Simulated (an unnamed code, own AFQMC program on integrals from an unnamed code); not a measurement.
# H2O2 (singlet): quantum Monte Carlo beside coupled cluster at distance O1–O2 = 1.754 Å, cc-pVDZ

How near does AFQMC come to the top of the ladder for H2O2 (singlet)?

Computed with the unnamed code, Gaussian basis, and an in-house AFQMC program on its integrals; all values are calculated. Level: cc-pVDZ, frozen cores.

To be run: PBE (unrestricted); r2SCAN (unrestricted); PBE0 (unrestricted); B3LYP (unrestricted); wB97M-V (unrestricted); B2PLYP (unrestricted); CCSD(T) on RHF; CCSDT(Q) on RHF; Phaseless AFQMC, CISD trial on RHF; Phaseless AFQMC, single-determinant trial on RHF; Free-projection AFQMC, CISD trial on RHF; Free-projection AFQMC, CID trial on RHF; Phaseless AFQMC, CID trial on RHF; UHF; CCSD(T) on UHF; CCSDT(Q) on UHF; Phaseless AFQMC, CISD trial on UHF; Phaseless AFQMC, single-determinant trial on UHF; Free-projection AFQMC, CID trial on UHF; Phaseless AFQMC, CID trial on UHF.

4 further runs of the same task are left out: 4 that didn't finish.

## (1) The geometry

The geometry derives from a PBE0/def2-TZVP stationary point (not a proven minimum). One bond is set to the value named and the two fragments are kept rigid.

4 atoms, charge 0, spin multiplicity 1.

Atoms are counted from 1 here; the program's logs count them from 0.

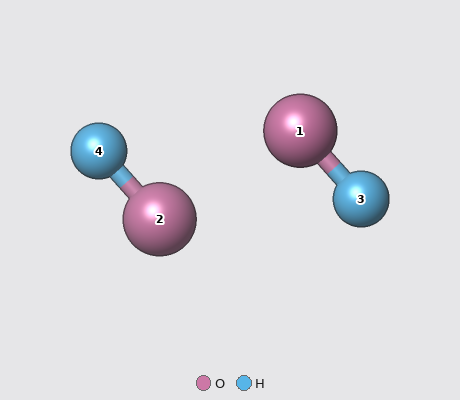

The structure; oxygen pink, hydrogen blue; atoms are numbered from 1 in the order of the file.

## (2) PBE (unrestricted)

in.yaml

```yaml
crystal:
  periodic: [false, false, false]
  atoms:
    - {symbol: O, position_ang: [0.000000, -0.171931, 0.859982]}
    - {symbol: O, position_ang: [0.000000, 0.171931, -0.859982]}
    - {symbol: H, position_ang: [0.000000, 0.729708, 1.199007]}
    - {symbol: H, position_ang: [0.000000, -0.729708, -1.199007]}
basis:
  gaussian: {orbitals: cc-pVDZ}
magnetization: {spin_polarized: true, initial_magnetization: 0}
hamiltonian: {xc: {name: PBE}}
output: {orbitals: {seedname: orbitals}}
```

Started as:

```
> dft run in.yaml --threads 1 --pin off --events-out ev --progress --plain --max-ram 1382MiB
```

The program printed, shortened:

```text
Functional definition: PBE
  name "PBE"
  cite "Perdew, Burke & Ernzerhof, Phys. Rev. Lett. 77, 3865 (1996) doi:10.1103/PhysRevLett.77.3865"
  parent pbe
[...]
386 factors; their error is unknown
[...]
mean field -4118.97179618 eV, -151.3694215703 hartree, gradient 6.0e-6 eV, S^2 0.000000; 1 other end points of the search recorded, 0 dependent functions left out
reference -4118.97181313 eV, -151.3694221931 hartree; 9, 9 occupied and 29, 29 virtual orbitals, 386 factors
Total energy: -4118.97181313 eV, -151.3694221931 hartree
```

Run time: 0.48 s. Hardware: 1 thread of AMD EPYC 7R13 (Zen 3), shared host.

From the report: ⟨S²⟩ of the determinant 0.000 (pure singlet: 0.00).

## (3) r2SCAN (unrestricted)

Changes to in.yaml since step 2:

```diff
@@ -10,3 +10,2 @@
 magnetization: {spin_polarized: true, initial_magnetization: 0}
-hamiltonian: {xc: {name: PBE}}
-output: {orbitals: {seedname: orbitals}}
+hamiltonian: {xc: {name: r2SCAN}}
```

Same command.

The program printed, shortened:

```text
Functional definition: r2SCAN
  name "r2SCAN"
  cite "Furness, Kaplan, Ning, Perdew & Sun, J. Phys. Chem. Lett. 11, 8208 (2020) doi:10.1021/acs.jpclett.0c02405"
  cite "Furness, Kaplan, Ning, Perdew & Sun, J. Phys. Chem. Lett. 11, 9248 (2020) doi:10.1021/acs.jpclett.0c03077"
  parent r2scan
[...]
386 factors; their error is unknown
[...]
mean field -4121.11960547 eV, -151.4483521057 hartree, gradient 1.9e-6 eV, S^2 0.000000; 2 other end points of the search recorded, 0 dependent functions left out
reference -4121.11961079 eV, -151.4483523015 hartree; 9, 9 occupied and 29, 29 virtual orbitals, 386 factors
Total energy: -4121.11961079 eV, -151.4483523015 hartree
```

It took 1.8 s on 1 thread of AMD EPYC 7R13 (Zen 3), shared host.

From the report: ⟨S²⟩ of the determinant 0.000 (pure singlet: 0.00).

## (4) PBE0 (unrestricted)

Changes to in.yaml since step 3:

```diff
@@ -10,2 +10,3 @@
 magnetization: {spin_polarized: true, initial_magnetization: 0}
-hamiltonian: {xc: {name: r2SCAN}}
+hamiltonian: {xc: {name: PBE0}}
+output: {orbitals: {seedname: orbitals}}
```

Same command.

The program printed, shortened:

```text
Functional definition: PBE0
  name "PBE0"
  cite "Adamo & Barone, J. Chem. Phys. 110, 6158 (1999) doi:10.1063/1.478522"
  cite "Perdew, Burke & Ernzerhof, Phys. Rev. Lett. 77, 3865 (1996) doi:10.1103/PhysRevLett.77.3865"
  parent pbe
[...]
348 factors; integrals over basis functions are off by at most 1.4e-3 eV
[...]
mean field -4118.59502805 eV, -151.3555755968 hartree, gradient 2.7e-6 eV, S^2 0.000000; 2 other end points of the search recorded, 0 dependent functions left out
reference -4118.59504103 eV, -151.3555760737 hartree; 9, 9 occupied and 29, 29 virtual orbitals, 348 factors
Total energy: -4118.59504103 eV, -151.3555760737 hartree
```

Wall time 0.84 s (1 thread of AMD EPYC 7R13 (Zen 3), shared host).

From the report: ⟨S²⟩ of the determinant 0.000 (pure singlet: 0.00).

## (5) B3LYP (unrestricted)

Changes to in.yaml since step 4:

```diff
@@ -10,3 +10,2 @@
 magnetization: {spin_polarized: true, initial_magnetization: 0}
-hamiltonian: {xc: {name: PBE0}}
-output: {orbitals: {seedname: orbitals}}
+hamiltonian: {xc: {name: B3LYP}}
```

The command is unchanged.

The program printed, shortened:

```text
Functional definition: B3LYP
  name "B3LYP"
  cite "Stephens, Devlin, Chabalowski & Frisch, J. Phys. Chem. 98, 11623 (1994) doi:10.1021/j100096a001"
  cite "Becke, Phys. Rev. A 38, 3098 (1988) doi:10.1103/PhysRevA.38.3098"
  cite "Lee, Yang & Parr, Phys. Rev. B 37, 785 (1988) doi:10.1103/PhysRevB.37.785"
  cite "Vosko, Wilk & Nusair, Can. J. Phys. 58, 1200 (1980) doi:10.1139/p80-159"
[...]
348 factors; integrals over basis functions are off by at most 1.4e-3 eV
[...]
mean field -4123.08268990 eV, -151.5204941280 hartree, gradient 2.8e-6 eV, S^2 0.000000; 2 other end points of the search recorded, 0 dependent functions left out
reference -4123.08281427 eV, -151.5204986986 hartree; 9, 9 occupied and 29, 29 virtual orbitals, 348 factors
Total energy: -4123.08281427 eV, -151.5204986986 hartree
```

Run time: 0.81 s. Hardware: 1 thread of AMD EPYC 7R13 (Zen 3), shared host.

From the report: ⟨S²⟩ of the determinant 0.000 (pure singlet: 0.00).

## (6) wB97M-V (unrestricted)

Changes to in.yaml since step 5:

```diff
@@ -10,2 +10,3 @@
 magnetization: {spin_polarized: true, initial_magnetization: 0}
-hamiltonian: {xc: {name: B3LYP}}
+hamiltonian: {xc: {name: wB97M-V}}
+output: {orbitals: {seedname: orbitals}}
```

The command is unchanged.

The program printed, shortened:

```text
Functional definition: wB97M-V
  name "wB97M-V"
  cite "Mardirossian & Head-Gordon, J. Chem. Phys. 144, 214110 (2016) doi:10.1063/1.4952647"
  cite "Becke, J. Chem. Phys. 107, 8554 (1997) doi:10.1063/1.475007"
  cite "Vydrov & Van Voorhis, J. Chem. Phys. 133, 244103 (2010) doi:10.1063/1.3521275"
  # Of w^i u^j: cxij and so on, Table III.
[...]
  gx(w, u) = 1 - cx + cx01*u + cx10*w
[...]
348 factors; integrals over basis functions are off by at most 1.4e-3 eV
90 factors; integrals over basis functions are off by at most 1.6e-5 eV
[...]
mean field -4121.60508436 eV, -151.4661931259 hartree, gradient 7.3e-6 eV, S^2 0.000000; 2 other end points of the search recorded, 0 dependent functions left out
reference -4121.60510440 eV, -151.4661938626 hartree; 9, 9 occupied and 29, 29 virtual orbitals, 348 factors
Total energy: -4121.60510440 eV, -151.4661938626 hartree
```

Wall time 2.7 s (1 thread of AMD EPYC 7R13 (Zen 3), shared host).

From the report: ⟨S²⟩ of the determinant 0.000 (pure singlet: 0.00).

## (7) B2PLYP (unrestricted)

Changes to in.yaml since step 6:

```diff
@@ -10,3 +10,3 @@
 magnetization: {spin_polarized: true, initial_magnetization: 0}
-hamiltonian: {xc: {name: wB97M-V}}
-output: {orbitals: {seedname: orbitals}}
+hamiltonian: {xc: {name: B2PLYP}}
+correlation: {electrons: outside_noble_gas}
```

Same command.

The program printed, shortened:

```text
Functional definition: B2PLYP
  name "B2PLYP"
  cite "Grimme, J. Chem. Phys. 124, 034108 (2006) doi:10.1063/1.2148954"
  cite "Becke, Phys. Rev. A 38, 3098 (1988) doi:10.1103/PhysRevA.38.3098"
  cite "Lee, Yang & Parr, Phys. Rev. B 37, 785 (1988) doi:10.1103/PhysRevB.37.785"
[...]
348 factors; integrals over basis functions are off by at most 1.4e-3 eV
[...]
mean field -4116.07008527 eV, -151.2627856610 hartree, gradient 2.1e-6 eV, S^2 0.398337; 5 other end points of the search recorded, 0 dependent functions left out
2 core orbitals not correlated: weight in the atoms' cores, before any rotation towards them, 1.000 or more for the frozen orbitals, at most 0.000 for the correlated occupied ones
reference -4116.07016494 eV, -151.2627885890 hartree; 7, 7 occupied and 29, 29 virtual orbitals, 348 factors
second order -11.74030647 eV of doubles, -0.00000000 eV of singles
Total energy: -4119.24004769 eV, -151.3792796314 hartree
```

Wall time 1.9 s (1 thread of AMD EPYC 7R13 (Zen 3), shared host).

From the report: ⟨S²⟩ of the determinant 0.398 (pure singlet: 0.00).

## (8) CCSD(T) on RHF

Changes to in.yaml since step 7:

```diff
@@ -9,4 +9,3 @@
   gaussian: {orbitals: cc-pVDZ}
-magnetization: {spin_polarized: true, initial_magnetization: 0}
-hamiltonian: {xc: {name: B2PLYP}}
-correlation: {electrons: outside_noble_gas}
+magnetization: {spin_polarized: false}
+correlation: {method: ccsd_t, electrons: outside_noble_gas, hamiltonian_folder: ham}
```

The command is unchanged.

The program printed, shortened:

```text
Functional definition: HF
  name "HF"
  cite "Fock, Z. Phys. 61, 126 (1930) doi:10.1007/BF01340294"
  parent pbe
[...]
348 factors; integrals over basis functions are off by at most 1.4e-3 eV
[...]
mean field -4101.70328945 eV, -150.7348156529 hartree, gradient 1.9e-6 eV, S^2 0.000000; 0 other end points of the search recorded, 0 dependent functions left out; unrestricted orbitals would lower it
[...]
reference -4101.70328945 eV, -150.7348156529 hartree; 7, 7 occupied and 29, 29 virtual orbitals, 348 factors
second order -11.07601390 eV of doubles, -0.00000000 eV of singles
cycle   1  -10.95548292 eV  change    1.2e-1 eV  update   8.4e-2
[...]
cycle  11  -11.50483260 eV  change   -1.0e-5 eV  update   1.2e-5
perturbative correction -0.39989484 eV, -0.0146958642 hartree
Total energy: -4113.60801689 eV, -151.1723063169 hartree
```

Run time: 0.39 s. Hardware: 1 thread of AMD EPYC 7R13 (Zen 3), shared host.

From the report: correlation -11.9047 eV; T1 0.015; largest double amplitude 0.21.

This run also writes the integrals to the folder ham.

## (9) CCSDT(Q) on RHF

Changes to in.yaml since step 8:

```diff
@@ -10,2 +10,2 @@
 magnetization: {spin_polarized: false}
-correlation: {method: ccsd_t, electrons: outside_noble_gas, hamiltonian_folder: ham}
+correlation: {method: ccsdt_q, electrons: outside_noble_gas}
```

Launched as before.

The program printed, shortened:

```text
Functional definition: HF
  name "HF"
  cite "Fock, Z. Phys. 61, 126 (1930) doi:10.1007/BF01340294"
  parent pbe
[...]
643 factors; integrals over basis functions are off by at most 1.4e-7 eV
[...]
mean field -4101.70338553 eV, -150.7348191839 hartree, gradient 1.9e-6 eV, S^2 0.000000; 0 other end points of the search recorded, 0 dependent functions left out; unrestricted orbitals would lower it
[...]
reference -4101.70338553 eV, -150.7348191839 hartree; 7, 7 occupied and 29, 29 virtual orbitals, 643 factors
second order -11.07606585 eV of doubles, -0.00000000 eV of singles
cycle   1  -10.95549533 eV  change    1.2e-1 eV  update   9.6e-2
[...]
cycle  19  -11.91339779 eV  change   -3.4e-7 eV  update   5.3e-7
perturbative correction -0.06400194 eV, -0.0023520279 hartree
Total energy: -4113.68078526 eV, -151.1749805052 hartree
```

Run time: 5.5 s. Hardware: 1 thread of AMD EPYC 7R13 (Zen 3), shared host.

From the report: correlation -11.9774 eV; T1 0.016; largest double amplitude 0.25.

## (10) Phaseless AFQMC, CISD trial on RHF

It reads the integrals that the CCSD(T) run on this determinant wrote.

Started as:

```
> afqmc ham --method phaseless --trial cisd --walkers 60 --populations 1 --least-time 40 --time-step 0.005 --steps-per-block 50 --equilibration-blocks 28 --max-blocks 300 --target-error 0.00045 --factor-cut 1e-05 --seed 7068 --release-times 0.24,0.51,0.99,1.62,2.4 --release-step 0.03 --release-every 4 --taylor-order 6
```

The program printed:

```text
orbitals 36  electrons 7 7  factors 263 of 348
reference energy -150.73481565 Eh
CCSD correlation -0.42279434 Eh in 14 cycles, weight of the determinant in the CISD state 0.8572
energy of the start -151.157610 Eh
 block  time / (1/Eh)  mean weight  energy / Eh
     1     0.250  0.9982  -151.153385
     2     0.500  1.0022  -151.159887
     3     0.750  0.9974  -151.180734
     4     1.000  0.9979  -151.178546
     5     1.250  0.9974  -151.161365
     6     1.500  1.0022  -151.170393
     7     1.750  1.0010  -151.185963
     8     2.000  0.9998  -151.177250
     9     2.250  1.0021  -151.193601
    10     2.500  0.9972  -151.172574
    17     4.250  1.0014  -151.163544
    25     6.250  1.0008  -151.175727
    33     8.250  0.9971  -151.185128
    41    10.250  0.9991  -151.183754
    49    12.250  1.0040  -151.174069
    57    14.250  0.9987  -151.168962
    65    16.250  0.9995  -151.165499
    73    18.250  1.0000  -151.179786
    81    20.250  0.9958  -151.158346
    89    22.250  1.0006  -151.165358
    97    24.250  1.0016  -151.168163
   105    26.250  0.9990  -151.209093
   113    28.250  0.9980  -151.184784
   121    30.250  0.9959  -151.200281
   129    32.250  0.9998  -151.163038
   137    34.250  1.0013  -151.162059
   145    36.250  1.0000  -151.159657
   153    38.250  0.9991  -151.175073
   161    40.250  1.0004  -151.175072
   169    42.250  1.0012  -151.168286
   177    44.250  1.0001  -151.163628
   185    46.250  0.9987  -151.166161
   193    48.250  0.9999  -151.169092
   201    50.250  1.0029  -151.170966
   209    52.250  0.9987  -151.181199
   217    54.250  0.9964  -151.163101
   225    56.250  0.9994  -151.178118
   233    58.250  0.9992  -151.176729
   241    60.250  1.0011  -151.166223
   249    62.250  0.9996  -151.162520
   257    64.250  1.0029  -151.167665
   265    66.250  0.9992  -151.165090
   273    68.250  1.0027  -151.162479
   281    70.250  1.0014  -151.169146
   289    72.250  0.9989  -151.161489
   297    74.250  1.0021  -151.180329
   305    76.250  0.9964  -151.162817
   313    78.250  1.0002  -151.173818
   321    80.250  1.0013  -151.175902
blocks merged  error / Eh  count
     1  0.000682  300
     2  0.000809  150
     4  0.000875  75
     8  0.000868  37
    16  0.000867  18
    32  0.000701  9
released: time / (1/Eh)  energy / Eh  error  mean overlap
  0.24  -151.173955  0.000961  0.9905
  0.51  -151.174282  0.000887  0.9943
  0.99  -151.172588  0.001081  0.9995
  1.62  -151.172237  0.001398  1.0260
  2.40  -151.176203  0.003191  1.0224
energy -151.173359 +/- 0.000868 Eh
```

Energy -4113.6367 ± 0.0236 eV. Caveats: constraint bias not in the error; error above the target.

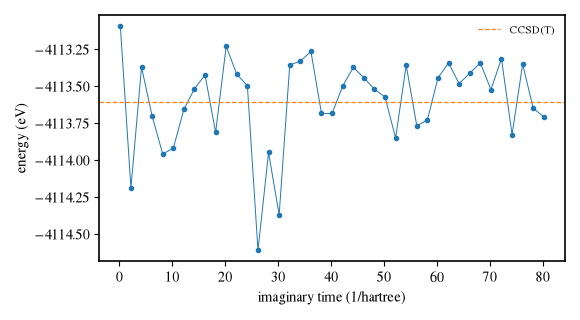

Block energies along the walk.

## (11) Phaseless AFQMC, single-determinant trial on RHF

It reads the integrals that the CCSD(T) run on this determinant wrote.

Started as:

```
> afqmc ham --method phaseless --trial hf --walkers 120 --populations 1 --least-time 40 --time-step 0.005 --steps-per-block 20 --equilibration-blocks 112 --max-blocks 600 --target-error 0.00135 --factor-cut 1e-05 --seed 9289 --taylor-order 6
```

The program printed:

```text
orbitals 36  electrons 7 7  factors 263 of 348
reference energy -150.73481565 Eh
CCSD correlation -0.42279434 Eh in 14 cycles, weight of the determinant in the CISD state 0.8572
energy of the start -150.734815 Eh
 block  time / (1/Eh)  mean weight  energy / Eh
     1     0.100  1.0033  -150.871615
     2     0.200  1.0004  -150.949276
     3     0.300  1.0022  -151.005923
     4     0.400  1.0055  -151.039536
     5     0.500  1.0025  -151.041157
     6     0.600  1.0023  -151.080494
     7     0.700  1.0022  -151.100001
     8     0.800  0.9975  -151.103729
     9     0.900  1.0040  -151.120479
    10     1.000  0.9980  -151.152489
    18     1.800  1.0012  -151.188329
    35     3.500  1.0017  -151.147014
    52     5.200  1.0021  -151.196416
    69     6.900  0.9963  -151.116849
    86     8.600  0.9988  -151.166849
   103    10.300  1.0026  -151.189137
   120    12.000  1.0000  -151.151465
   137    13.700  1.0017  -151.152855
   154    15.400  1.0014  -151.238272
   171    17.100  0.9996  -151.159149
   188    18.800  1.0016  -151.234534
   205    20.500  1.0022  -151.182650
   222    22.200  0.9994  -151.133356
   239    23.900  1.0024  -151.163267
   256    25.600  1.0004  -151.260054
   273    27.300  1.0013  -151.138863
   290    29.000  0.9997  -151.134966
   307    30.700  0.9996  -151.153961
   324    32.400  1.0016  -151.187447
   341    34.100  0.9976  -151.174084
   358    35.800  1.0014  -151.201249
   375    37.500  1.0005  -151.108214
   392    39.200  1.0016  -151.169131
   409    40.900  0.9982  -151.166925
   426    42.600  0.9994  -151.178287
   443    44.300  0.9979  -151.188481
   460    46.000  0.9983  -151.199748
   477    47.700  0.9989  -151.169643
   494    49.400  0.9984  -151.162919
   511    51.100  1.0017  -151.195068
   528    52.800  0.9972  -151.142266
   545    54.500  0.9992  -151.184593
   562    56.200  1.0009  -151.179630
   579    57.900  1.0005  -151.154589
   596    59.600  0.9987  -151.135386
   613    61.300  0.9989  -151.172572
   630    63.000  0.9997  -151.096092
   647    64.700  0.9990  -151.173952
   664    66.400  1.0009  -151.219537
   681    68.100  1.0006  -151.149521
   698    69.800  1.0017  -151.143112
blocks merged  error / Eh  count
     1  0.001659  600
     2  0.002129  300
     4  0.002541  150
     8  0.002916  75
    16  0.003237  37
    32  0.004116  18
    64  0.003644  9
energy -151.160957 +/- 0.004116 Eh
```

Hardware: 1 thread of AMD EPYC 7R13 (Zen 3), shared host.

Energy -4113.2992 ± 0.1120 eV. The run doesn't count as converged. Caveats: constraint bias not in the error; error not settled; error above the target.

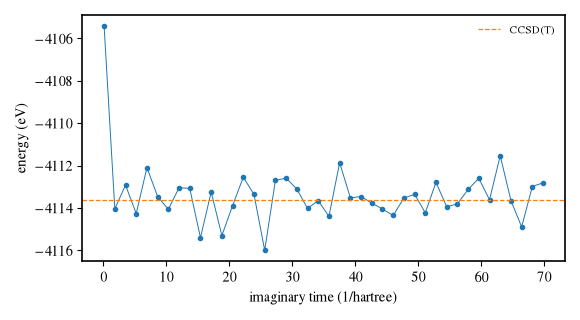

Block energies along the walk.

## (12) Free-projection AFQMC, CISD trial on RHF

It reads the integrals that the CCSD(T) run on this determinant wrote.

Started as:

```
> afqmc ham --method free --trial cisd --walkers 60 --time-step 0.03 --max-blocks 80 --target-error 0.00045 --factor-cut 1e-05 --seed 1119 --times 0,0.21,0.42,0.81,1.2,1.8,2.4,3 --taylor-order 8
```

The program printed:

```text
orbitals 36  electrons 7 7  factors 263 of 348
reference energy -150.73481565 Eh
CCSD correlation -0.42279434 Eh in 14 cycles, weight of the determinant in the CISD state 0.8572
repeat  energy at the last time / Eh  error
    10  -151.177212  0.010769
    20  -151.180621  0.006901
    30  -151.183760  0.005236
    40  -151.184045  0.004374
    50  -151.181246  0.003547
    60  -151.182266  0.003479
    70  -151.182007  0.003136
    80  -151.181815  0.002824
time / (1/Eh)  energy / Eh  error  mean overlap
  0.00  -151.158152  0.000890  1.1730
  0.21  -151.168730  0.000800  1.1693
  0.42  -151.172158  0.000685  1.1588
  0.81  -151.174011  0.000827  1.1667
  1.20  -151.174745  0.001102  1.1730
  1.80  -151.175879  0.001196  1.1644
  2.40  -151.175477  0.001416  1.1341
  3.00  -151.181815  0.002824  1.0806
energy -151.181815 +/- 0.002824 Eh
```

Hardware: 1 thread of AMD EPYC 7R13 (Zen 3), shared host.

Energy -4113.8668 ± 0.0768 eV. The run doesn't count as converged. Caveats: remainder of the start not in the error; error above the target.

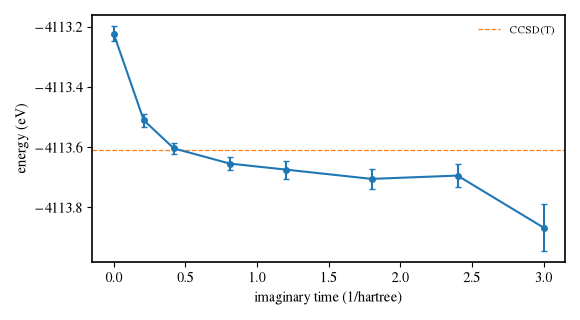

Energy against projection time, with error bars.

## (13) Free-projection AFQMC, CID trial on RHF (settings varied)

It reads the integrals that the CCSD(T) run on this determinant wrote.

Started as:

```
> afqmc ham --method free --trial cid --walkers 20 --time-step 0.08 --max-blocks 120 --target-error 0.0009 --factor-cut 1e-05 --seed 6811 --times 0.0,0.4,0.8,1.6,2.4 --taylor-order 4
```

The program printed:

```text
orbitals 36  electrons 7 7  factors 263 of 348
reference energy -150.73481565 Eh
CCSD correlation -0.42279434 Eh in 14 cycles, weight of the determinant in the CISD state 0.8572
repeat  energy at the last time / Eh  error
    10  -151.180598  0.013630
    20  -151.176379  0.007385
    30  -151.176974  0.004712
    40  -151.177828  0.004045
    50  -151.177275  0.003543
    60  -151.176725  0.003028
    70  -151.177354  0.002773
    80  -151.176743  0.002486
    90  -151.176395  0.002240
   100  -151.176443  0.002096
   110  -151.176330  0.001974
   120  -151.176664  0.001910
time / (1/Eh)  energy / Eh  error  mean overlap
  0.00  -151.156083  0.000900  1.1560
  0.40  -151.169486  0.000921  1.1486
  0.80  -151.172074  0.000889  1.1467
  1.60  -151.174481  0.001311  1.0632
  2.40  -151.176664  0.001910  0.9679
energy -151.176664 +/- 0.001910 Eh
```

Hardware: 1 thread of AMD EPYC 7R13 (Zen 3), shared host.

Energy -4113.7266 ± 0.0520 eV. Caveats: remainder of the start not in the error; error above the target.

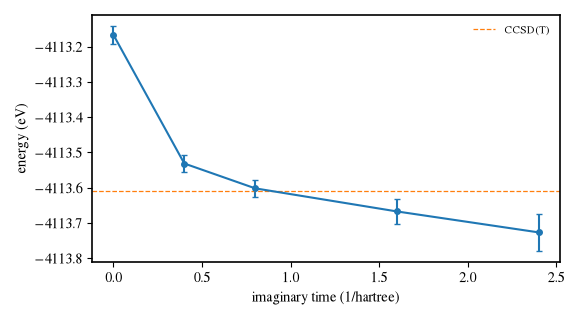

Energy against projection time, with error bars.

(Continued in part 2 of 2.)
